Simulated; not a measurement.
# Te2Mo: other elements on the same sites, part 2 of 3

Aim: put other elements on the sites of Te2Mo (Te → Sb), relax each crystal within the symmetry of the start, and see how size, gap and stability follow.

DFT r2SCAN, scalar-relativistic, plane waves, PAW. The steps go on from the part before.

## Step 4: Rough relaxation on the coarse mesh (Sb2Mo)

Contents of input.yaml:

```yaml
crystal:
  lattice:
    - [6.3647574598, 0.0, -0.0001425683]
    - [0.0, 3.4959442199, 0.0]
    - [-0.0865943854, 0.0, 36.2917534479]
  atoms:
    - { symbol: Sb, position: [0.0786938683, 0.75, 0.4433357372] }
    - { symbol: Sb, position: [0.9213061317, 0.25, 0.5566642628] }
    - { symbol: Sb, position: [0.5708290802, 0.25, 0.4593432103] }
    - { symbol: Sb, position: [0.4291709198, 0.75, 0.5406567897] }
    - { symbol: Mo, position: [0.8195114837, 0.75, 0.5027031378] }
    - { symbol: Mo, position: [0.1804885163, 0.25, 0.4972968622] }
basis:
  ecutwfc: 500
kpoints:
  mp_grid: { grid: [4, 6, 1] }
hamiltonian:
  xc: r2scan
scf:
  occupations: { method: gaussian, width: 0.1 }
output:
  forces: true
  stress: true
  eigenvalues: true
relax:
  adjacent_minimum: "off"
  f_tol: 0.05
  max_steps: 60
  cell: { stress_tol: 0.5 }
```

Run with:

```console
$ dft run input.yaml --threads 1 --pin off --max-ram 2560MiB --backend cpu --events-out ev --progress --plain --runs-dir out
```

What it wrote:

```text
Warning: RAYON_NUM_THREADS=1 ignored (pool sized by the plan → 1); use --threads N
Engine: dft, x86_64-unknown-linux-gnu
Pseudopotentials: kind: paw
Pseudopotential: Sb, paw, valence charge 15, recommended cutoff 500 eV (meta_gga), Sb.paw
Pseudopotential: Mo, paw, valence charge 14, recommended cutoff 500 eV (meta_gga), Mo.paw
Functional definition: r2SCAN
  parameter k0 = 0.174
  parameter k1 = 0.065
  parameter a1 = 4.9479
  exchange = r2scan_x(k0 = k0, k1 = k1, a1 = a1)
  correlation = r2scan_c
Crystal: 6 atoms, lattice volume = 807.522 Å³
Basis set: ecut = 500 eV, 20567 PW (Γ), exchange–correlation on 192×108×1080 points (64 copies of the dense FFT grid, shifted against one another)
Bands: 53, of which v1, the nominal top of the filled ones, is band 44 counted from 1 (43 counted from 0)
Symmetry: 4 space group operations
Space group: P21/m (ITA 11), of the structure as read, at distance tolerance 9.3e-5 Å
k-points: 12 of 24
Non-local potential: Sb, projectors of the file, l = 0: 2, l = 1: 2, l = 2: 2, l = 3: 2
Non-local potential: Mo, projectors of the file, l = 0: 3, l = 1: 2, l = 2: 2, l = 3: 1
PAW form: soft (Blöchl's): semilocal exchange-correlation on the pseudo side does not see the compensation charge
PAW frozen core: Sb, regenerated for the run's functional (the file was generated under x = pbe(κ = 0.804, μ = 0.2195149727645171), c = pbe(β = 0.06672455060314922))
PAW frozen core: Mo, regenerated for the run's functional (the file was generated under x = pbe(κ = 0.804, μ = 0.2195149727645171), c = pbe(β = 0.06672455060314922))
PAW one-centre angular grid: Sb, 590 points (default); XC on 160 Gauss nodes
PAW one-centre angular grid: Mo, 590 points (default); XC on 160 Gauss nodes
Initial density: superposition of atomic densities (neutral atoms: chi_scale 0, normalization atom), corrected by the library's trained network
Initial wavefunctions: pseudopotential atomic-orbital guess
Functional: x = r2scan, c = r2scan; τ floored in thin density (d = 2e-4 eV/Å³)
SCF iter   1: F=—  HF=-35929.396852 eV  |F-HF|=—  |Δ(HF+E_count)|=         —  Δρ=4.26e-3  dr2=2.44e-1  dr2_τ=3.82e-2  ethr=1.77e-3  ⟨swp⟩=9.6  Hψ=2650  notcnv=0
preconditioner: auto → LDOS  [metal: Δε(μ)=0.014 eV  Ē_g=6.285 eV  σ=0.100 eV  W_gap=0.08  n_scr=72 (ndim 8)  ℏωp=7.4 eV  f_vac=0.781  D(μ)=5.17/eV (n_scr^D=22)  β→1.0]
SCF iter   2: F=—  HF=-35929.424319 eV  |F-HF|=—  |Δ(HF+E_count)|=   2.75e-2  Δρ=2.07e-3  dr2=7.23e-2  dr2_τ=1.20e-2  ethr=2.78e-4  ⟨swp⟩=2.6  Hψ=1361  notcnv=0  defer=27
SCF iter   3: F=—  HF=-35929.418564 eV  |F-HF|=—  |Δ(HF+E_count)|=   5.75e-3  Δρ=8.10e-4  dr2=1.12e-2  dr2_τ=9.44e-4  ethr=8.22e-5  ⟨swp⟩=2.5  Hψ=1234  notcnv=0  defer=27
SCF iter   4: F=—  HF=-35929.417905 eV  |F-HF|=—  |Δ(HF+E_count)|=   6.58e-4  Δρ=2.45e-4  dr2=1.29e-3  dr2_τ=2.09e-5  ethr=1.27e-5  ⟨swp⟩=2.9  Hψ=1177  notcnv=0  defer=27
SCF iter   5: F=—  HF=-35929.417864 eV  |F-HF|=—  |Δ(HF+E_count)|=   4.11e-5  Δρ=5.63e-5  dr2=3.53e-5  dr2_τ=3.23e-6  ethr=1.47e-6  ⟨swp⟩=2.0  Hψ=738  notcnv=0  defer=27
SCF iter   6: F=—  HF=-35929.417746 eV  |F-HF|=—  |Δ(HF+E_count)|=   1.18e-4  Δρ=1.72e-5  dr2=3.41e-6  dr2_τ=1.41e-7  ethr=4.01e-8  ⟨swp⟩=2.2  Hψ=1079  notcnv=0  defer=27
SCF iter   7: F=—  HF=-35929.417748 eV  |F-HF|=—  |Δ(HF+E_count)|=   1.87e-6  Δρ=8.29e-6  dr2=8.36e-7  dr2_τ=3.49e-8  ethr=3.88e-9  ⟨swp⟩=2.2  Hψ=1011  notcnv=0  defer=27
SCF iter   8: F=-35929.417748 eV  HF=-35929.417748 eV  |F-HF|=2.00e-8  |Δ(HF+E_count)|=   8.52e-8  Δρ=2.57e-6  dr2=8.80e-8  dr2_τ=3.17e-9  ethr=1.14e-10  ⟨swp⟩=14.8  Hψ=3428  notcnv=0
SCF 1 converged in 8 iterations: F = -35929.417748 eV  dr2 = 8.80e-8
relax step   1: F+E_penalty+E_count = -35929.41774818 eV  Δ(F+E_penalty+E_count) = +0.000e0 eV  max|allowed force component| = 1.116e0 eV/Å  Δτ_max = 0.0000 Å  P = -0.239 GPa  Ω = 807.522 Å³  (8 SCF iters, dr2 threshold 1.00e-7 eV, accepted)
Crystal: 6 atoms, lattice volume = 792.285 Å³
Basis set: ecut = 500 eV, 20067 PW (Γ), exchange–correlation on 192×108×1080 points (64 copies of the dense FFT grid, shifted against one another)
Initial density: handed on by an earlier stage of this run
Initial wavefunctions: those handed on with the density
iter 1 solved again at ethr=2.79e-4 eV; its pass at ethr=3.10e-3 eV (dr2=2.45e-1 eV) is discarded
SCF iter   1: F=—  HF=-35928.240485 eV  |F-HF|=—  |Δ(HF+E_count)|=         —  Δρ=6.17e-3  dr2=2.47e-1  dr2_τ=4.12e0  ethr=2.79e-4  ⟨swp⟩=1.4  Hψ=3749  notcnv=0
preconditioner: auto → LDOS  [metal: Δε(μ)=0.054 eV  Ē_g=6.290 eV  σ=0.100 eV  W_gap=0.30  n_scr=68 (ndim 8)  ℏωp=7.5 eV  f_vac=0.776  D(μ)=6.15/eV (n_scr^D=26)  β→1.0]
SCF iter   2: F=—  HF=-35929.953290 eV  |F-HF|=—  |Δ(HF+E_count)|=    1.71e0  Δρ=4.37e-3  dr2=2.14e-1  dr2_τ=1.02e-2  ethr=2.79e-4  ⟨swp⟩=4.6  Hψ=1610  notcnv=0  defer=2
SCF iter   3: F=—  HF=-35929.906977 eV  |F-HF|=—  |Δ(HF+E_count)|=   4.63e-2  Δρ=1.50e-3  dr2=2.32e-2  dr2_τ=5.57e-4  ethr=2.43e-4  ⟨swp⟩=2.2  Hψ=1240  notcnv=0  defer=14
SCF iter   4: F=—  HF=-35929.907979 eV  |F-HF|=—  |Δ(HF+E_count)|=   1.00e-3  Δρ=4.78e-4  dr2=2.12e-3  dr2_τ=3.39e-4  ethr=2.64e-5  ⟨swp⟩=2.0  Hψ=1081  notcnv=0  defer=14
SCF iter   5: F=—  HF=-35929.908295 eV  |F-HF|=—  |Δ(HF+E_count)|=   3.15e-4  Δρ=1.79e-4  dr2=5.60e-4  dr2_τ=2.87e-5  ethr=2.41e-6  ⟨swp⟩=3.0  Hψ=1179  notcnv=0  defer=14
SCF iter   6: F=—  HF=-35929.908150 eV  |F-HF|=—  |Δ(HF+E_count)|=   1.45e-4  Δρ=7.40e-5  dr2=9.50e-5  dr2_τ=1.89e-6  ethr=6.37e-7  ⟨swp⟩=2.9  Hψ=1268  notcnv=0  defer=14
SCF iter   7: F=—  HF=-35929.908149 eV  |F-HF|=—  |Δ(HF+E_count)|=   7.99e-7  Δρ=2.49e-5  dr2=1.13e-5  dr2_τ=3.26e-7  ethr=1.08e-7  ⟨swp⟩=2.8  Hψ=1096  notcnv=0  defer=14
SCF iter   8: F=—  HF=-35929.908148 eV  |F-HF|=—  |Δ(HF+E_count)|=   3.14e-7  Δρ=7.82e-6  dr2=8.07e-7  dr2_τ=1.68e-8  ethr=1.29e-8  ⟨swp⟩=2.0  Hψ=756  notcnv=0  defer=14
SCF iter   9: F=-35929.908149 eV  HF=-35929.908149 eV  |F-HF|=5.54e-9  |Δ(HF+E_count)|=   2.29e-7  Δρ=2.44e-6  dr2=5.85e-8  dr2_τ=3.24e-9  ethr=6.82e-10  ⟨swp⟩=14.8  Hψ=3104  notcnv=0
SCF 2 converged in 9 iterations: F = -35929.908149 eV  dr2 = 5.85e-8
relax step   2: F+E_penalty+E_count = -35929.90814867 eV  Δ(F+E_penalty+E_count) = -4.904e-1 eV  max|allowed force component| = 1.057e0 eV/Å  Δτ_max = 0.1948 Å  P = -0.300 GPa  Ω = 792.285 Å³  energy of the carried Pulay correction = +4.461e-4 eV  (9 SCF iters, dr2 threshold 6.00e-7 eV, accepted)
Crystal: 6 atoms, lattice volume = 791.783 Å³
Basis set: ecut = 500 eV, 19953 PW (Γ), exchange–correlation on 192×108×1080 points (64 copies of the dense FFT grid, shifted against one another)
iter 1 solved again at ethr=3.50e-4 eV; its pass at ethr=3.10e-3 eV (dr2=3.08e-1 eV) is discarded
SCF iter   1: F=—  HF=-35928.234682 eV  |F-HF|=—  |Δ(HF+E_count)|=         —  Δρ=5.80e-3  dr2=3.07e-1  dr2_τ=3.49e0  ethr=3.50e-4  ⟨swp⟩=1.2  Hψ=3781  notcnv=0
preconditioner: auto → LDOS  [metal: Δε(μ)=0.118 eV  Ē_g=6.563 eV  σ=0.100 eV  W_gap=0.48  n_scr=58 (ndim 8)  ℏωp=7.5 eV  f_vac=0.780  D(μ)=5.77/eV (n_scr^D=26)  β→1.0]
SCF iter   2: F=—  HF=-35930.275268 eV  |F-HF|=—  |Δ(HF+E_count)|=    2.04e0  Δρ=4.75e-3  dr2=2.70e-1  dr2_τ=1.13e-2  ethr=3.49e-4  ⟨swp⟩=4.1  Hψ=1661  notcnv=0  defer=1
SCF iter   3: F=—  HF=-35930.210469 eV  |F-HF|=—  |Δ(HF+E_count)|=   6.48e-2  Δρ=1.66e-3  dr2=3.01e-2  dr2_τ=1.07e-3  ethr=3.07e-4  ⟨swp⟩=2.1  Hψ=1202  notcnv=0  defer=32
SCF iter   4: F=—  HF=-35930.211353 eV  |F-HF|=—  |Δ(HF+E_count)|=   8.84e-4  Δρ=6.14e-4  dr2=6.72e-3  dr2_τ=3.51e-4  ethr=3.42e-5  ⟨swp⟩=2.1  Hψ=816  notcnv=0  defer=32
SCF iter   5: F=—  HF=-35930.211127 eV  |F-HF|=—  |Δ(HF+E_count)|=   2.26e-4  Δρ=3.04e-4  dr2=1.33e-3  dr2_τ=7.63e-5  ethr=7.63e-6  ⟨swp⟩=2.1  Hψ=1072  notcnv=0  defer=32
SCF iter   6: F=—  HF=-35930.210930 eV  |F-HF|=—  |Δ(HF+E_count)|=   1.96e-4  Δρ=1.14e-4  dr2=2.39e-4  dr2_τ=9.59e-6  ethr=1.51e-6  ⟨swp⟩=3.0  Hψ=1213  notcnv=0  defer=32
SCF iter   7: F=—  HF=-35930.210774 eV  |F-HF|=—  |Δ(HF+E_count)|=   1.57e-4  Δρ=3.58e-5  dr2=2.43e-5  dr2_τ=6.08e-7  ethr=2.71e-7  ⟨swp⟩=2.4  Hψ=1081  notcnv=0  defer=35
SCF iter   8: F=—  HF=-35930.210773 eV  |F-HF|=—  |Δ(HF+E_count)|=   3.32e-7  Δρ=1.20e-5  dr2=1.67e-6  dr2_τ=5.54e-8  ethr=2.76e-8  ⟨swp⟩=2.6  Hψ=1068  notcnv=0  defer=35
SCF iter   9: F=-35930.210774 eV  HF=-35930.210774 eV  |F-HF|=1.01e-7  |Δ(HF+E_count)|=   7.51e-7  Δρ=3.56e-6  dr2=1.25e-7  dr2_τ=5.81e-9  ethr=6.82e-10  ⟨swp⟩=15.2  Hψ=3356  notcnv=0
SCF 3 converged in 9 iterations: F = -35930.210774 eV  dr2 = 1.25e-7
relax step   3: F+E_penalty+E_count = -35930.21077413 eV  Δ(F+E_penalty+E_count) = -3.026e-1 eV  max|allowed force component| = 1.269e0 eV/Å  Δτ_max = 0.1945 Å  P = +0.326 GPa  Ω = 791.783 Å³  energy of the carried Pulay correction = +4.609e-4 eV  (9 SCF iters, dr2 threshold 6.00e-7 eV, accepted)
[... 14 lines left out ...]
relax step   4: F+E_penalty+E_count = -35930.49464182 eV  Δ(F+E_penalty+E_count) = -2.839e-1 eV  max|allowed force component| = 4.751e-1 eV/Å  Δτ_max = 0.1998 Å  P = +0.002 GPa  Ω = 784.606 Å³  energy of the carried Pulay correction = +6.741e-4 eV  (9 SCF iters, dr2 threshold 6.00e-7 eV, accepted)
[... 11 lines left out ...]
relax step   5: F+E_penalty+E_count = -35930.51886438 eV  Δ(F+E_penalty+E_count) = -2.422e-2 eV  max|allowed force component| = 1.744e-1 eV/Å  Δτ_max = 0.0249 Å  P = +0.029 GPa  Ω = 789.075 Å³  energy of the carried Pulay correction = +5.412e-4 eV  (6 SCF iters, dr2 threshold 6.00e-7 eV, accepted)
[... 12 lines left out ...]
relax step   6: F+E_penalty+E_count = -35930.52237084 eV  Δ(F+E_penalty+E_count) = -3.506e-3 eV  max|allowed force component| = 7.227e-2 eV/Å  Δτ_max = 0.0387 Å  P = +0.025 GPa  Ω = 791.358 Å³  energy of the carried Pulay correction = +4.735e-4 eV  (7 SCF iters, dr2 threshold 6.00e-7 eV, accepted)
[... 12 lines left out ...]
relax step   7: F+E_penalty+E_count = -35930.52568095 eV  Δ(F+E_penalty+E_count) = -3.310e-3 eV  max|allowed force component| = 3.717e-2 eV/Å  Δτ_max = 0.0291 Å  P = -0.002 GPa  Ω = 791.257 Å³  energy of the carried Pulay correction = +4.765e-4 eV  (7 SCF iters, dr2 threshold 3.26e-7 eV, accepted)
Basis set: ecut = 500 eV, 20043 PW (Γ), exchange–correlation on 200×96×1080 points (64 copies of the dense FFT grid, shifted against one another)
Initial wavefunctions: pseudopotential atomic-orbital guess (no wavefunctions were taken with the density)
iter 1 solved again at ethr=1.68e-7 eV; its pass at ethr=3.10e-3 eV (dr2=1.48e-4 eV) is discarded
SCF iter   1: F=—  HF=-35930.525127 eV  |F-HF|=—  |Δ(HF+E_count)|=         —  Δρ=7.04e-5  dr2=2.93e-6  dr2_τ=2.54e-5  ethr=1.68e-7  ⟨swp⟩=4.8  Hψ=4808  notcnv=0
preconditioner: auto → LDOS  [insulator: Δε(μ)=0.164 eV  Ē_g=6.566 eV  σ=0.100 eV  W_gap=0.60  n_scr=64 (ndim 8)  ℏωp=7.5 eV  f_vac=0.780  D(μ)=3.01/eV (n_scr^D=8)  ε∞_Penn≈2.3  β→1.0]
SCF iter   2: F=—  HF=-35930.525772 eV  |F-HF|=—  |Δ(HF+E_count)|=   6.45e-4  Δρ=7.86e-6  dr2=3.67e-7  dr2_τ=4.00e-8  ethr=3.33e-9  ⟨swp⟩=3.5  Hψ=1421  notcnv=0
SCF iter   3: F=—  HF=-35930.525772 eV  |F-HF|=—  |Δ(HF+E_count)|=   5.35e-7  Δρ=2.90e-6  dr2=1.36e-7  dr2_τ=7.01e-9  ethr=4.17e-10  ⟨swp⟩=2.9  Hψ=1261  notcnv=0
SCF iter   4: F=—  HF=-35930.525772 eV  |F-HF|=—  |Δ(HF+E_count)|=   1.01e-7  Δρ=1.00e-6  dr2=7.52e-9  dr2_τ=8.38e-10  ethr=1.55e-10  ⟨swp⟩=2.1  Hψ=1083  notcnv=0
SCF iter   5: F=-35930.525772 eV  HF=-35930.525772 eV  |F-HF|=1.38e-9  |Δ(HF+E_count)|=   4.27e-9  Δρ=2.29e-7  dr2=3.43e-10  dr2_τ=2.54e-11  ethr=6.82e-12  ⟨swp⟩=11.8  Hψ=2948  notcnv=0
SCF 8 converged in 5 iterations: F = -35930.525772 eV  dr2 = 3.43e-10
relax step   8: F+E_penalty+E_count = -35930.52577236 eV  Δ(F+E_penalty+E_count) = -9.141e-5 eV  max|allowed force component| = 3.712e-2 eV/Å  Δτ_max = 0.0000 Å  P = -0.002 GPa  Ω = 791.257 Å³  stress off target by 2.91e-2 GPa  SCF on the basis re-selected at this cell (its energy is not comparable with the rows above)  (5 SCF iters)
basis re-selected at this cell: Δ(F+E_penalty+E_count) = -9.141e-5 eV, ΔP = +0.000 GPa vs the last step (what re-selecting the basis moved, of the pressure what is left beyond the Pulay correction that the steps carried, after the strain that the cell walked since its last selection, with what the two solves' SCF thresholds leave and, on support functions, any second-order correction that the steps lacked; it is no measure of the basis error at this ecutwfc). The dense FFT grid was sized anew with the basis: this SCF ran on 50×24×270 points, the steps before it on 48×27×270, so part of this shift can come from that change (see relax.cell in the input reference). This SCF's stress stands 2.91e-2 GPa from its target on what of the cell is left free (relax.cell.stress_tol is 5.00e-1 GPa) and its largest allowed force component is 3.71e-2 eV/Å (relax.f_tol is 5.00e-2 eV/Å): within both
SCF converged after 5 iterations
Free energy (F): -35930.525772 eV
Harris-Foulkes:  -35930.525772 eV  (|F-HF|=1.38e-9)
Internal energy: -35930.510708 eV  (E = F + TS)
E sigma→0 (E₀):  -35930.518240 eV
Entropy (-TS):   -0.015065 eV (-2.511 meV/atom)
Fermi energy:    -1.478032 eV
--- Per-component energies (eV) ---
  E_band       = -2131.783081
  E_kinetic    = 1706.751088
  E_local      = -148487.968910  (includes V_loc(G=0)·N_el)
  E_nonlocal   = 1740.739962
  E_hartree    = 73044.406151
  E_xc         = -864.905346
  E_vxc        = -922.284297  (∫ρ·V_xc dr)
  E_paw        = -24844.697184  (= ΣΔE_a)
  E_vpaw       = -2320.201964  (= ΣTr[D̂ρ^β])
  E_aug_tail   = 0.000004  (compensation charges beyond the density's cutoff)
  E_vtau       = 62.367784  (kinetic-family band-sum trace: ∫τ·v_τ [+ j·A + Jᵃ·Aᵃ] dr)
  E_ewald      = 61773.581787
  E_core_change = 1.581741  (= ΣΔE_core)
  E_smearing   = -0.015065  (= −TS)
  E_closure    = -0.000000  (closes the sum)
  Σ components = -35930.525772   (vs F -35930.525772, Δ=0.00e0)
--- Forces (eV/Å), atoms counted from 1 ---
  atom   1  Sb     0.01082722    -0.00000000    -0.01112942
  atom   2  Sb    -0.01082722     0.00000000     0.01112942
  atom   3  Sb    -0.00596247    -0.00000000    -0.00843892
  atom   4  Sb     0.00596247     0.00000000     0.00843892
  atom   5  Mo     0.00645777    -0.00000000     0.03712348
  atom   6  Mo    -0.00645777     0.00000000    -0.03712348
  max |Σ_I F_I| component: 0.00e0 eV/Å
--- Stress (GPa, compression-positive) ---
        0.005189       0.000000      -0.006401
        0.000000      -0.029069      -0.000000
       -0.006401      -0.000000       0.017909
  P = ⅓ Tr σ = -0.0020 GPa (-0.020 kbar)
--- Band table (eV; the first three rows and the last of 12) ---
  k-point 0: bands = ["-64.2456", "-64.1310", "-37.9097", "-37.6617", "-37.5687", "-37.5358", "-37.3204", "-37.3070", "-31.5127", "-31.4902", "-31.4745", "-31.3635", "-31.3314", "-31.3189", "-31.3031", "-31.2898", "-31.2786", "-31.2413", "-30.7672", "-30.7638", "-30.6889", "-30.6882", "-30.6320", "-30.6289", "-30.6130", "-30.6056", "-30.5959", "-30.5947", "-14.0579", "-11.7911", "-11.6090", "-10.7107", "-6.4916", "-5.8883", "-5.3941", "-4.9107", "-3.9606", "-3.8795", "-3.1359", "-2.8807", "-2.7822", "-2.4238", "-2.2350", "-1.0339", "-0.7582", "0.0383", "0.5716", "0.6666", "1.1513", "1.6957", "1.9094", "2.9414", "3.1711"]
  k-point 1: bands = ["-64.2341", "-64.1348", "-37.8972", "-37.6649", "-37.6410", "-37.5391", "-37.3458", "-37.3001", "-31.5108", "-31.4679", "-31.4630", "-31.3804", "-31.3289", "-31.3129", "-31.3027", "-31.2966", "-31.2743", "-31.2387", "-30.7404", "-30.7372", "-30.6975", "-30.6968", "-30.6394", "-30.6365", "-30.6115", "-30.6052", "-30.5922", "-30.5914", "-13.6273", "-11.4777", "-11.2713", "-10.3550", "-6.1164", "-5.6379", "-4.9608", "-4.6798", "-4.0531", "-3.9912", "-3.8944", "-2.8879", "-2.6405", "-2.6298", "-2.2365", "-1.7139", "-0.7660", "-0.7025", "-0.0422", "0.8827", "1.0486", "1.6218", "1.8331", "1.8872", "2.3359"]
  k-point 2: bands = ["-64.2055", "-64.1481", "-37.8852", "-37.8007", "-37.6145", "-37.5531", "-37.3909", "-37.3107", "-31.5133", "-31.4721", "-31.4131", "-31.3821", "-31.3287", "-31.3275", "-31.3034", "-31.2923", "-31.2542", "-31.2330", "-30.7146", "-30.7141", "-30.6908", "-30.6885", "-30.6531", "-30.6513", "-30.6083", "-30.6048", "-30.5805", "-30.5804", "-12.3792", "-10.6470", "-10.3890", "-9.5867", "-6.1582", "-5.7256", "-5.5104", "-4.3033", "-4.1091", "-3.9475", "-3.7305", "-3.5547", "-3.4873", "-3.1425", "-2.7657", "-2.5787", "-1.3014", "-0.6848", "-0.1058", "0.2094", "0.4876", "1.3663", "1.3991", "1.5405", "2.4277"]
  k-point 11: bands = ["-64.1729", "-64.1729", "-37.8770", "-37.8770", "-37.5797", "-37.5797", "-37.3621", "-37.3621", "-31.5009", "-31.5009", "-31.3809", "-31.3809", "-31.3326", "-31.3326", "-31.2972", "-31.2972", "-31.2336", "-31.2336", "-30.7229", "-30.7229", "-30.6694", "-30.6694", "-30.6587", "-30.6587", "-30.6057", "-30.6057", "-30.5709", "-30.5709", "-10.6245", "-10.6245", "-9.6393", "-9.6393", "-6.9732", "-6.9732", "-5.3271", "-5.3271", "-4.0107", "-4.0107", "-3.8039", "-3.8039", "-2.9088", "-2.9088", "-2.6428", "-2.6428", "-1.2274", "-1.2274", "0.5845", "0.5845", "1.0699", "1.0699", "1.4459", "1.4459", "3.0178"]
--- Relaxed structure (7 steps of the walk, 7 accepted, 1 SCFs on fresh bases) ---
  F+E_penalty+E_count = -35930.52577236 eV   max|allowed force component| = 3.712e-2 eV/Å   (the final SCF, on the basis selected at the relaxed cell)
  cell:  # Å, volume = 791.2574 Å³
    - [6.724987286438785, 1.282780470759949e-17, 0.05762872820112656]
    - [7.045852342492774e-18, 3.246648045049821, -1.0413535705978407e-18]
    - [0.23791455755558386, -1.098492306337285e-17, 36.2422817524851]
  atoms:
    - { symbol: Sb, position: [0.029845000554634023, 0.7500000000000001, 0.43741071931720854] }
    - { symbol: Sb, position: [0.9701549994453661, 0.25, 0.5625892806827913] }
    - { symbol: Sb, position: [0.574557303134435, 0.25, 0.4673303628347012] }
    - { symbol: Sb, position: [0.4254426968655652, 0.7500000000000001, 0.5326696371652988] }
    - { symbol: Mo, position: [0.8386010473929858, 0.7500000000000001, 0.5067642853296069] }
    - { symbol: Mo, position: [0.16139895260701453, 0.25, 0.49323571467039307] }
```

It took 9.2 min on 1 thread of Oxide Virtual Turin-like (Zen 5), shared host; peak memory 2.4 GiB.

The steps of the relaxation:

| step | E - E(step 1) (eV/cell) | largest force component (eV/Å) | pressure (GPa) | volume (Å³) |
| --- | --- | --- | --- | --- |
| 1 | 0.0000 | 1.1165 | -0.24 | 807.52 |
| 2 | -0.4904 | 1.0570 | -0.30 | 792.28 |
| 3 | -0.7930 | 1.2688 | 0.33 | 791.78 |
| 4 | -1.0769 | 0.4751 | 0.00 | 784.61 |
| 5 | -1.1011 | 0.1744 | 0.03 | 789.07 |
| 6 | -1.1046 | 0.0723 | 0.03 | 791.36 |
| 7 | -1.1079 | 0.0372 | 0.00 | 791.26 |
| 8 | -1.1080 | 0.0371 | 0.00 | 791.26 |

Step 1 is the start. Step 8 repeats the geometry before it on a plane-wave basis chosen anew for that cell, so its energy need not be comparable with the rows above.

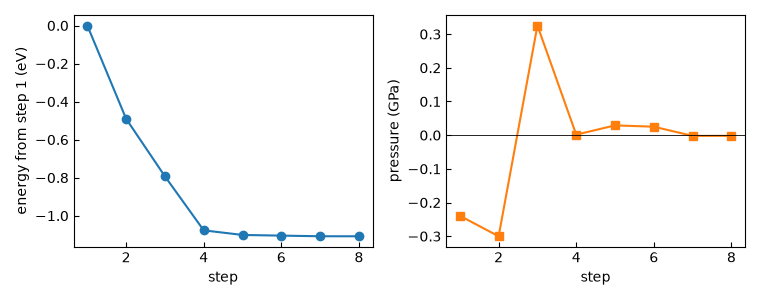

Energy and pressure along the relaxation.

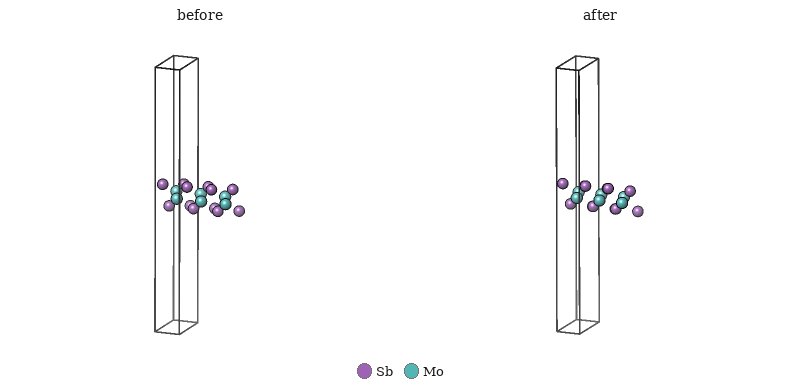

The structure before (left) and after (right) the relaxation, drawn at the same scale.

|  | before | after | change |
| --- | --- | --- | --- |
| a (Å) | 6.365 | 6.725 | +5.7 % |
| b (Å) | 3.496 | 3.247 | -7.1 % |
| c (Å) | 36.292 | 36.243 | -0.1 % |
| β (°) | 90.14 | 89.13 | -1.1 % |
| volume (Å³/atom) | 134.59 | 131.88 | -2.0 % |
| shortest distance (Å) | 2.703 | 2.749 | +1.7 % |
| space group (0.01 Å) | P2_1/m | P2_1/m | same |

The run keeps the 4 symmetry operations of the start, so it could not have lowered the symmetry.

(Continued in part 3 of 3.)
